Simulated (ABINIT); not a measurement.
# Li2HN (R3m): a self-consistent loop beyond G0W0, cycle by cycle, part 3 of 3

Aim: iterate the self-energy on Li2HN (R3m) and follow the gap from cycle to cycle.

ABINIT 10.8.3; PBEsol and many-body steps on it, plane waves. Known limits of the many-body steps: not at the basis limit; coarse k mesh.

So far. Step 10 (evGW, cycle 1): Against G0W0 in ABINIT (4×4×4 mesh, 37 bands, screening to 106.1 eV, Godby-Needs plasmon pole), the gap moves by +0.812 eV. Step 13 (evGW, cycle 2): Against the cycle before, the gap moves by +0.087 eV.

## Step 14: Screening, 4×4×4 mesh, 37 bands, screening to 106.1 eV

This step: RPA screening on PBEsol, plane waves, norm-conserving pseudopotentials.

Contents of run.abi:

```
acell 3*1.0 Angstrom
rprim 
  1.801550854310 1.040125870694 3.032341226900
  -1.801550854310 1.040125870694 3.032341226900
  0.000000000000 -2.080251741389 3.032341226900
ntypat 3
znucl 3 1 7
natom 4
typat 1 1 2 3
xred 
  0.282210000000 0.282210000000 0.282210000000
  0.747246000000 0.747246000000 0.747246000000
  0.088517000000 0.088517000000 0.088517000000
  0.975026000000 0.975026000000 0.975026000000
pp_dirpath "pseudos"
pseudos "Li.upf, H.upf, N.upf"
ecut 36
ngkpt 4 4 4
nshiftk 1
shiftk 0 0 0
kptopt 1
chksymbreak 0
istwfk *1
occopt 1
irdwfk 1
optdriver 3
nband 37
ecuteps 3.9
inclvkb 2
awtr 1
symchi 1
gwcalctyp 10
mbpt_sciss 2.816 eV
nqptdm 1
qptdm 
  0 0 0
indata_prefix "in"
outdata_prefix "out"
tmpdata_prefix "tmp"
```

Run with:

```console
$ OMP_NUM_THREADS=1 mpirun -n 4 abinit run.abi > log
```

Numbers of over 12 decimals in the logs are rounded to 6 here.

What it wrote:

```text
.Version 10.8.3 of ABINIT. v10.8.2 released Aug 2026.

 Symmetries : space group R3 m (#160); Bravais hR (rhombohedral)
[... echo of the input left out ...]
== DATASET  1 ==================================================================
-   mpi_nproc: 4, omp_nthreads: 1 (-1 if OMP is not activated)

--- !DatasetInfo
iteration_state: {dtset: 1, }
dimensions: {natom: 4, nkpt: 13, mband: 37, nsppol: 1, nspinor: 1, nspden: 1, mpw: 2393, }
cutoff_energies: {ecut:  36.0, pawecutdg:  -1.0, }
[...]
[... chi0 elements left out ...]
 For q-point:  0.000010 0.000020 0.000030
  dielectric constant =   2.9107
  dielectric constant without local fields =   3.2266

  Average fulfillment of the sum rule on Im[epsilon] for q-point    1 :     56.28  [%]
[... wings left out ...]
== END DATASET(S) ==============================================================
================================================================================

 -outvars: echo values of variables after computation  --------
           etotal      0.0000000000E+00
            nband          37
             nkpt          13
          spgroup         160
 [... the other variables as echoed above ...]

 Calculation completed.
```

Wall time 2.2 s (4 MPI ranks of Arm Neoverse V2, shared host); peak memory 0.12 GiB.

This step gave:

| Quantity | Value |
| --- | --- |
| ε∞ with local fields, on this mesh, along the program's q direction | 2.911 |
| the same without local fields | 3.227 |
| plasma frequency | 22.03 eV |
| plane waves in the screening matrix | 71 |

This screening uses the functional's bands under a rigid shift, the mean opening of the cycle before.

## Step 15: Screening, 4×4×4 mesh, 37 bands, screening to 106.1 eV

This step: RPA screening on PBEsol from quasiparticle energies, plane waves, norm-conserving pseudopotentials.

Changes to run.abi since step 14:

```diff
@@ -31,7 +31,18 @@
 symchi 1
+irdqps 1
 gwcalctyp 10
-mbpt_sciss 2.816 eV
-nqptdm 1
+nqptdm 12
 qptdm 
-  0 0 0
+  0.2500000000 0.0000000000 0.0000000000
+  0.5000000000 0.0000000000 0.0000000000
+  0.2500000000 0.2500000000 0.0000000000
+  0.5000000000 0.2500000000 0.0000000000
+  -0.2500000000 0.2500000000 0.0000000000
+  0.5000000000 0.5000000000 0.0000000000
+  0.2500000000 0.2500000000 0.2500000000
+  0.5000000000 0.2500000000 0.2500000000
+  -0.2500000000 0.2500000000 0.2500000000
+  0.5000000000 0.5000000000 0.2500000000
+  -0.2500000000 0.5000000000 0.2500000000
+  0.5000000000 0.5000000000 0.5000000000
 indata_prefix "in"
```

Contents of mrgscr.stdin:

```
2
merged
q0_SCR
out_SCR
1
```

Run with:

```console
$ OMP_NUM_THREADS=1 mpirun -n 4 abinit run.abi > log; mrgscr < mrgscr.stdin
```

What it wrote:

```text
.Version 10.8.3 of ABINIT. v10.8.2 released Aug 2026.

 Symmetries : space group R3 m (#160); Bravais hR (rhombohedral)
[... echo of the input left out ...]
== DATASET  1 ==================================================================
-   mpi_nproc: 4, omp_nthreads: 1 (-1 if OMP is not activated)

--- !DatasetInfo
iteration_state: {dtset: 1, }
dimensions: {natom: 4, nkpt: 13, mband: 37, nsppol: 1, nspinor: 1, nspden: 1, mpw: 2393, }
cutoff_energies: {ecut:  36.0, pawecutdg:  -1.0, }
[...]
q-point number  1        q = ( 0.250000, 0.000000, 0.000000) [r.l.u.]
--------------------------------------------------------------------------------
[... chi0 elements left out ...]
  Average fulfillment of the sum rule on Im[epsilon] for q-point    2 :     80.41  [%]

--------------------------------------------------------------------------------
  q-point number  2        q = ( 0.500000, 0.000000, 0.000000) [r.l.u.]
--------------------------------------------------------------------------------
[... chi0 elements left out ...]
  Average fulfillment of the sum rule on Im[epsilon] for q-point    3 :     70.83  [%]

 [... 10 further q-points ...]
```

It took 4.7 s on 4 MPI ranks; peak memory 0.49 GiB; 18 s of CPU time.

Numbers from this step:

```
plasma frequency                    : 22.03 eV
plane waves in the screening matrix : 71
```

This screening reads the quasiparticle levels of the cycle before.

## Step 16: evGW, cycle 3

This step: evGW on PBEsol, plane waves, norm-conserving pseudopotentials.

Changes to run.abi since step 15:

```diff
@@ -25,12 +25,10 @@
 irdwfk 1
-optdriver 3
+optdriver 4
 nband 37
-ecuteps 3.9
-inclvkb 2
-awtr 1
-symchi 1
-irdqps 1
 gwcalctyp 10
-nqptdm 12
-qptdm 
+ecutsigx 36
+symsigma 1
+nkptgw 13
+kptgw 
+  0.0000000000 0.0000000000 0.0000000000
   0.2500000000 0.0000000000 0.0000000000
@@ -47,2 +45,20 @@
   0.5000000000 0.5000000000 0.5000000000
+bdgw 
+  1 10
+  1 10
+  1 10
+  1 10
+  1 10
+  1 10
+  1 10
+  1 10
+  1 10
+  1 10
+  1 10
+  1 10
+  1 10
+ecuteps 3.9
+irdscr 1
+ppmodel 1
+irdqps 1
 indata_prefix "in"
```

Run with:

```console
$ OMP_NUM_THREADS=1 mpirun -n 4 abinit run.abi > log
```

What it wrote:

```text
.Version 10.8.3 of ABINIT. v10.8.2 released Aug 2026.

 Symmetries : space group R3 m (#160); Bravais hR (rhombohedral)
[... echo of the input left out ...]
== DATASET  1 ==================================================================
-   mpi_nproc: 4, omp_nthreads: 1 (-1 if OMP is not activated)

--- !DatasetInfo
iteration_state: {dtset: 1, }
dimensions: {natom: 4, nkpt: 13, mband: 37, nsppol: 1, nspinor: 1, nspden: 1, mpw: 2393, }
cutoff_energies: {ecut:  36.0, pawecutdg:  -1.0, }
[...]
.  kptgw no:  3; Maximum DeltaE = (  -0.015  -0.000) for band index:  1
[...]
.  kptgw no: 12; Maximum DeltaE = (  -0.033   0.001) for band index:  3
.  kptgw no: 13; Maximum DeltaE = (  -0.014   0.000) for band index:  2

== END DATASET(S) ==============================================================
================================================================================

 -outvars: echo values of variables after computation  --------
           etotal      0.0000000000E+00
            nband          37
             nkpt          13
          spgroup         160
 [... the other variables as echoed above ...]

 Calculation completed.
```

Run time: 18 s. Hardware: 4 MPI ranks; peak memory 0.95 GiB.

This step gave:

| Quantity | Value |
| --- | --- |
| quasiparticle gap on the mesh | 4.827 eV |
| gap of the density functional on the mesh | 2.408 eV |
| k of the valence top | 0, 0, 0 |
| k of the conduction bottom | 0, 0, 0 |
| least direct quasiparticle gap on the computed points | 4.827 eV |

Against the cycle before, the gap moves by +0.014 eV.

## Step 17: Screening, 4×4×4 mesh, 37 bands, screening to 106.1 eV

This step: RPA screening on PBEsol, plane waves, norm-conserving pseudopotentials.

Contents of run.abi:

```
acell 3*1.0 Angstrom
rprim 
  1.801550854310 1.040125870694 3.032341226900
  -1.801550854310 1.040125870694 3.032341226900
  0.000000000000 -2.080251741389 3.032341226900
ntypat 3
znucl 3 1 7
natom 4
typat 1 1 2 3
xred 
  0.282210000000 0.282210000000 0.282210000000
  0.747246000000 0.747246000000 0.747246000000
  0.088517000000 0.088517000000 0.088517000000
  0.975026000000 0.975026000000 0.975026000000
pp_dirpath "pseudos"
pseudos "Li.upf, H.upf, N.upf"
ecut 36
ngkpt 4 4 4
nshiftk 1
shiftk 0 0 0
kptopt 1
chksymbreak 0
istwfk *1
occopt 1
irdwfk 1
optdriver 3
nband 37
ecuteps 3.9
inclvkb 2
awtr 1
symchi 1
gwcalctyp 10
mbpt_sciss 2.831 eV
nqptdm 1
qptdm 
  0 0 0
indata_prefix "in"
outdata_prefix "out"
tmpdata_prefix "tmp"
```

What it wrote:

```text
.Version 10.8.3 of ABINIT. v10.8.2 released Aug 2026.

 Symmetries : space group R3 m (#160); Bravais hR (rhombohedral)
[... echo of the input left out ...]
== DATASET  1 ==================================================================
-   mpi_nproc: 4, omp_nthreads: 1 (-1 if OMP is not activated)

--- !DatasetInfo
iteration_state: {dtset: 1, }
dimensions: {natom: 4, nkpt: 13, mband: 37, nsppol: 1, nspinor: 1, nspden: 1, mpw: 2393, }
cutoff_energies: {ecut:  36.0, pawecutdg:  -1.0, }
[...]
[... chi0 elements left out ...]
 For q-point:  0.000010 0.000020 0.000030
  dielectric constant =   2.9081
  dielectric constant without local fields =   3.2233

  Average fulfillment of the sum rule on Im[epsilon] for q-point    1 :     56.30  [%]
[... wings left out ...]
== END DATASET(S) ==============================================================
================================================================================

 -outvars: echo values of variables after computation  --------
           etotal      0.0000000000E+00
            nband          37
             nkpt          13
          spgroup         160
 [... the other variables as echoed above ...]

 Calculation completed.
```

Wall time 2.2 s (4 MPI ranks); peak memory 0.12 GiB; 8.3 s of CPU time.

Numbers from this step:

* ε∞ with local fields, on this mesh, along the program's q direction: 2.908
* the same without local fields: 3.223
* plasma frequency: 22.03 eV
* plane waves in the screening matrix: 71

This screening uses the functional's bands under a rigid shift, the mean opening of the cycle before.

## Step 18: Screening, 4×4×4 mesh, 37 bands, screening to 106.1 eV

This step: RPA screening on PBEsol from quasiparticle energies, plane waves, norm-conserving pseudopotentials.

Changes to run.abi since step 17:

```diff
@@ -31,7 +31,18 @@
 symchi 1
+irdqps 1
 gwcalctyp 10
-mbpt_sciss 2.831 eV
-nqptdm 1
+nqptdm 12
 qptdm 
-  0 0 0
+  0.2500000000 0.0000000000 0.0000000000
+  0.5000000000 0.0000000000 0.0000000000
+  0.2500000000 0.2500000000 0.0000000000
+  0.5000000000 0.2500000000 0.0000000000
+  -0.2500000000 0.2500000000 0.0000000000
+  0.5000000000 0.5000000000 0.0000000000
+  0.2500000000 0.2500000000 0.2500000000
+  0.5000000000 0.2500000000 0.2500000000
+  -0.2500000000 0.2500000000 0.2500000000
+  0.5000000000 0.5000000000 0.2500000000
+  -0.2500000000 0.5000000000 0.2500000000
+  0.5000000000 0.5000000000 0.5000000000
 indata_prefix "in"
```

mrgscr.stdin is that of step 15.

Run with:

```console
$ OMP_NUM_THREADS=1 mpirun -n 4 abinit run.abi > log; mrgscr < mrgscr.stdin
```

What it wrote:

```text
.Version 10.8.3 of ABINIT. v10.8.2 released Aug 2026.

 Symmetries : space group R3 m (#160); Bravais hR (rhombohedral)
[... echo of the input left out ...]
== DATASET  1 ==================================================================
-   mpi_nproc: 4, omp_nthreads: 1 (-1 if OMP is not activated)

--- !DatasetInfo
iteration_state: {dtset: 1, }
dimensions: {natom: 4, nkpt: 13, mband: 37, nsppol: 1, nspinor: 1, nspden: 1, mpw: 2393, }
cutoff_energies: {ecut:  36.0, pawecutdg:  -1.0, }
[...]
q-point number  1        q = ( 0.250000, 0.000000, 0.000000) [r.l.u.]
--------------------------------------------------------------------------------
[... chi0 elements left out ...]
  Average fulfillment of the sum rule on Im[epsilon] for q-point    2 :     80.46  [%]

--------------------------------------------------------------------------------
  q-point number  2        q = ( 0.500000, 0.000000, 0.000000) [r.l.u.]
--------------------------------------------------------------------------------
[... chi0 elements left out ...]
  Average fulfillment of the sum rule on Im[epsilon] for q-point    3 :     70.87  [%]

 [... 10 further q-points ...]
```

Elapsed: 4.7 s, on 4 MPI ranks; peak memory 0.49 GiB; 18 s of CPU time.

This step gave:

* plasma frequency: 22.03 eV
* plane waves in the screening matrix: 71

This screening reads the quasiparticle levels of the cycle before.

## Step 19: evGW, cycle 4

This step: evGW on PBEsol, plane waves, norm-conserving pseudopotentials.

Changes to run.abi since step 18:

```diff
@@ -25,12 +25,10 @@
 irdwfk 1
-optdriver 3
+optdriver 4
 nband 37
-ecuteps 3.9
-inclvkb 2
-awtr 1
-symchi 1
-irdqps 1
 gwcalctyp 10
-nqptdm 12
-qptdm 
+ecutsigx 36
+symsigma 1
+nkptgw 13
+kptgw 
+  0.0000000000 0.0000000000 0.0000000000
   0.2500000000 0.0000000000 0.0000000000
@@ -47,2 +45,20 @@
   0.5000000000 0.5000000000 0.5000000000
+bdgw 
+  1 10
+  1 10
+  1 10
+  1 10
+  1 10
+  1 10
+  1 10
+  1 10
+  1 10
+  1 10
+  1 10
+  1 10
+  1 10
+ecuteps 3.9
+irdscr 1
+ppmodel 1
+irdqps 1
 indata_prefix "in"
```

Run with:

```console
$ OMP_NUM_THREADS=1 mpirun -n 4 abinit run.abi > log
```

What it wrote:

```text
.Version 10.8.3 of ABINIT. v10.8.2 released Aug 2026.

 Symmetries : space group R3 m (#160); Bravais hR (rhombohedral)
[... echo of the input left out ...]
== DATASET  1 ==================================================================
-   mpi_nproc: 4, omp_nthreads: 1 (-1 if OMP is not activated)

--- !DatasetInfo
iteration_state: {dtset: 1, }
dimensions: {natom: 4, nkpt: 13, mband: 37, nsppol: 1, nspinor: 1, nspden: 1, mpw: 2393, }
cutoff_energies: {ecut:  36.0, pawecutdg:  -1.0, }
[...]
.  kptgw no:  3; Maximum DeltaE = (  -0.012   0.001) for band index:  3
[...]
.  kptgw no: 12; Maximum DeltaE = (   0.009   0.002) for band index:  3
.  kptgw no: 13; Maximum DeltaE = (  -0.001  -0.017) for band index:  3

== END DATASET(S) ==============================================================
================================================================================

 -outvars: echo values of variables after computation  --------
           etotal      0.0000000000E+00
            nband          37
             nkpt          13
          spgroup         160
 [... the other variables as echoed above ...]

 Calculation completed.
```

Wall time 18 s (4 MPI ranks); peak memory 0.95 GiB; 72 s of CPU time.

This step gave:

- quasiparticle gap on the mesh: 4.828 eV
- gap of the density functional on the mesh: 2.408 eV
- k of the valence top: 0, 0, 0
- k of the conduction bottom: 0, 0, 0
- least direct quasiparticle gap on the computed points: 4.828 eV

Against the cycle before, the gap moves by +0.001 eV.

## Step 20: The runs together

Times are wall times on 4 MPI ranks of Arm Neoverse V2, shared host, good to a factor of about two. A run's time includes the screening step that it read.

| run | mesh | bands | screening cutoff (eV) | DFT gap (eV) | gap on the mesh (eV) | direct (eV) | ε∞ used | time |
| --- | --- | --- | --- | --- | --- | --- | --- | --- |
| G0W0 | 4×4×4 | 37 | 106.1 | 2.408 | 3.914 | 3.914 | 3.63 | 7.1 s |
| evGW0, cycle 1 | 4×4×4 | 37 | 106.1 | 2.408 | 4.286 | 4.286 | 3.63 | 23 s |
| evGW0, cycle 2 | 4×4×4 | 37 | 106.1 | 2.408 | 4.207 | 4.207 | 3.63 | 23 s |
| evGW0, cycle 3 | 4×4×4 | 37 | 106.1 | 2.408 | 4.202 | 4.202 | 3.63 | 23 s |
| evGW, cycle 1 | 4×4×4 | 37 | 106.1 | 2.408 | 4.726 | 4.726 | 3.04 | 25 s |
| evGW, cycle 2 | 4×4×4 | 37 | 106.1 | 2.408 | 4.813 | 4.813 | 2.93 | 25 s |
| evGW, cycle 3 | 4×4×4 | 37 | 106.1 | 2.408 | 4.827 | 4.827 | 2.91 | 25 s |
| evGW, cycle 4 | 4×4×4 | 37 | 106.1 | 2.408 | 4.828 | 4.828 | 2.91 | 25 s |

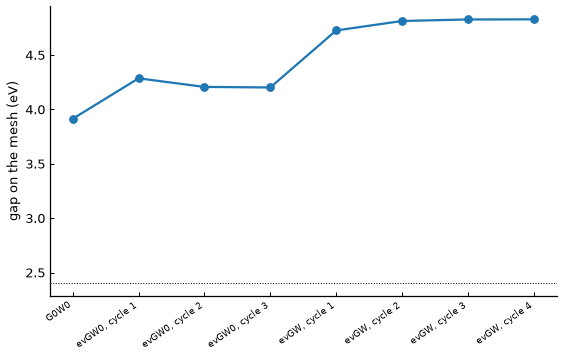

The gap through the cycles; the dotted line is the starting gap.

## Step 21: Outcome

```
G0W0           : 3.914 eV
evGW0, cycle 1 : 4.286 eV
evGW0, cycle 2 : 4.207 eV
evGW0, cycle 3 : 4.202 eV
evGW, cycle 1  : 4.726 eV
evGW, cycle 2  : 4.813 eV
evGW, cycle 3  : 4.827 eV
evGW, cycle 4  : 4.828 eV
known limits   : not at the basis limit; coarse k mesh
```

**Reading.** Only the bands that the input lists are updated; the others, empty or deep, keep the functional's energies or take a rigid shift. The evGW loop starts from the last levels of evGW0, so its cycles and time come on top of those. evGW0 ends at 4.20 eV, +0.29 eV from G0W0, after 3 cycles that took 54 s beside the first screening; the last moved the gap by 0.005 eV. evGW ends at 4.83 eV, +0.91 eV from G0W0, after 4 cycles that took 100 s beside the first screening; the last moved the gap by 0.001 eV. The first cycle of evGW0 takes the full correction, without the factor Z, so it overshoots the one-shot value. Bands and cutoff are finite, so the gap is not at the basis limit. The miss can reach some tenths of an eV and take either sign; the mesh is an error of its own. The 4×4×4 mesh is coarse for this cell, which bears on the long-range parts of exchange and screening. In the updated screening the q = 0 part is built from Kohn-Sham bands under a rigid shift, the other q from the quasiparticle levels.

[Paths, hosts, dates, memory and timing lines, banners, echoed tables and standing remarks are left out of the program output.]

[Logs are printed without paths, hosts, clocks, repeated set-up lines and the standing remarks that a program may print on its own settings, such as how far it seeks lower states.]

[Runs of the session that timed out or met a known fault of the program may be left out.]

[Hosts, paths, dates, database ids (printed as entryN), source tags and the programs' standing remarks are cut or masked in the printed files.]

[G0W0 gaps are taken among the corrected bands and points alone; a level outside them can change the order at an edge.]

[Where the unnamed code stands beside ABINIT at settings called matched, ABINIT's density can come from a denser mesh and the files from another edition; pairs whose starting gaps differed by over 0.03 eV were left out, so agreement reads better than it is.]
